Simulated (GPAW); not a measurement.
# X-ray absorption near the La L₃ edge of Ba₂LaTaO₆ beside the emission into the same level

Ba₂LaTaO₆ (space group R3̄, No. 148), with a = 6.200 Å and c = 14.950 Å. The absorbing La atom has six O at 2.40 Å as nearest neighbours. GPAW gave the spectrum, with LDA and dipole transitions into the empty bands. The core level stays filled, so the final states are those of the ground state. The lines are broadened by a Gaussian of 3.41 eV full width that widens to 3.5 eV at 25 eV.

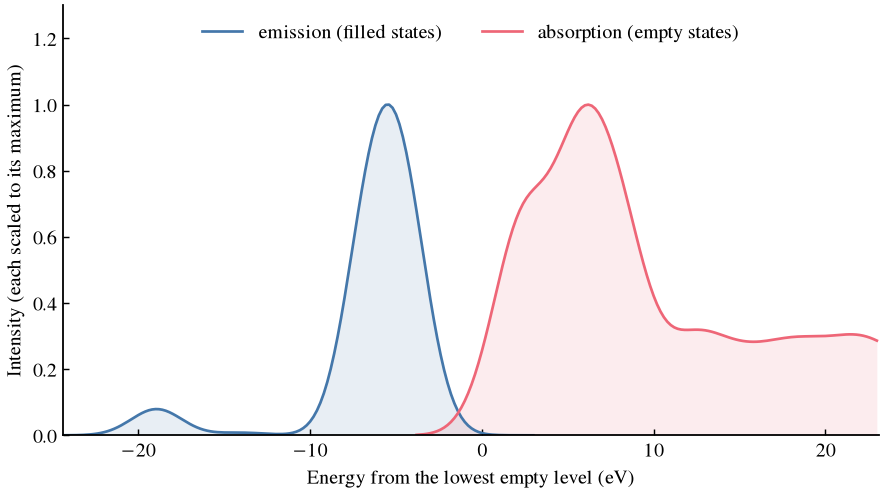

The emission is strongest 5.5 eV below the lowest empty level, the absorption 6.2 eV above it. Between them lies the band gap, 3.4 eV on the mesh used (too small, as usual with LDA). Both parts show the d and s character at the La atom: emission that of the filled bands, absorption that of the empty ones. Such bands belong to the neighbours as well. Only the L₃ part is shown: the L₂ edge isn't added. The missing core hole would change the absorption, in the first few eV most of all. The structure is taken as given: this run doesn't tell whether it is the form that the compound takes at room conditions.

Unless a measurement is named, the values are calculated.

Run times and hardware (GPAW, LDA, Ba2LaTaO6, 10 atoms, k-mesh 5×5×5, cutoff 500 eV), all on 4 MPI ranks of AMD EPYC 9R14 (Zen 4), shared host:

| run | spectrum's k-mesh | empty bands | wall time |
| --- | --- | --- | --- |
| SCF | – | – | 53 s |
| core-level spectrum | 4×4×4 | 112 | 95 s |
